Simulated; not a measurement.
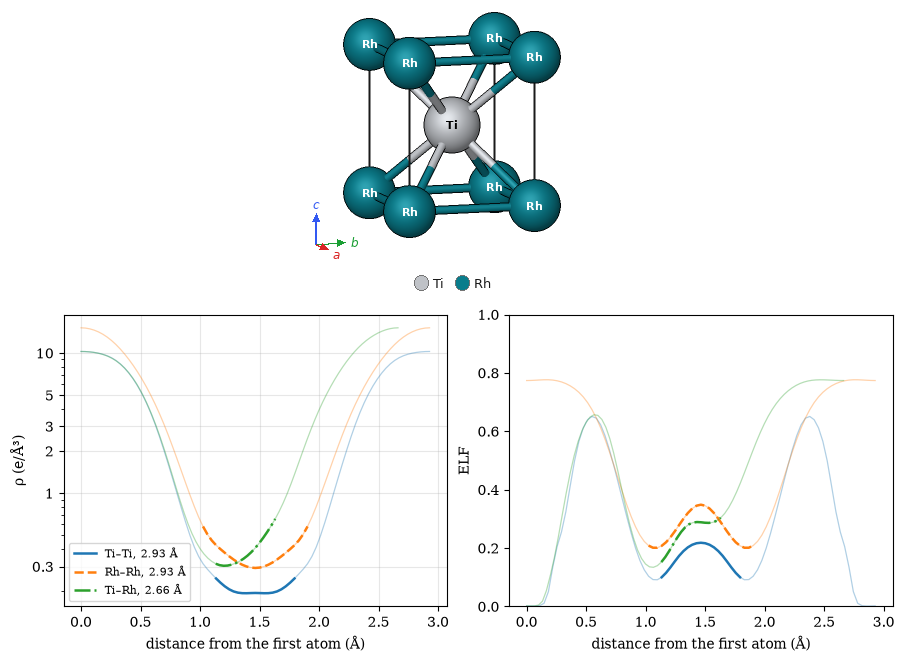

Figure 1: TiRh. Valence electron density and ELF along straight lines between neighbouring atoms. Thin, pale parts lie inside the atomic spheres. The structure is drawn too.

Space group P4/mmm; changed on purpose from its base cell (equal xx and yy strain of -2 %, PAW files); computed without spin polarisation.

Computed with DFT, PBEsol, PAW with the program's default frozen-core files, scalar-relativistic.

In a PAW calculation such maps are meaningful between the atoms, not at the nuclei.

Question: What can be read from the curves?

Answer: Ti–Ti (2.93 Å): ρ at the midpoint is about 0.19 e/Å³; the ELF is about 0.20 at the midpoint (no localised pair shows between them).
Rh–Rh (2.93 Å): ρ is about 0.29 e/Å³ halfway; the ELF is about 0.35 at the midpoint (no localised pair shows between them).
Ti–Rh (2.66 Å): ρ at the midpoint is about 0.33 e/Å³; the ELF is about 0.25 at the midpoint; no localised pair shows between them.

The run behind this (2 atoms in its input) took 5.1 s of wall time on one thread of Arm Neoverse V2, with a peak memory of 0.41 GiB. The host was shared, so the time is rough. The program was a development build.
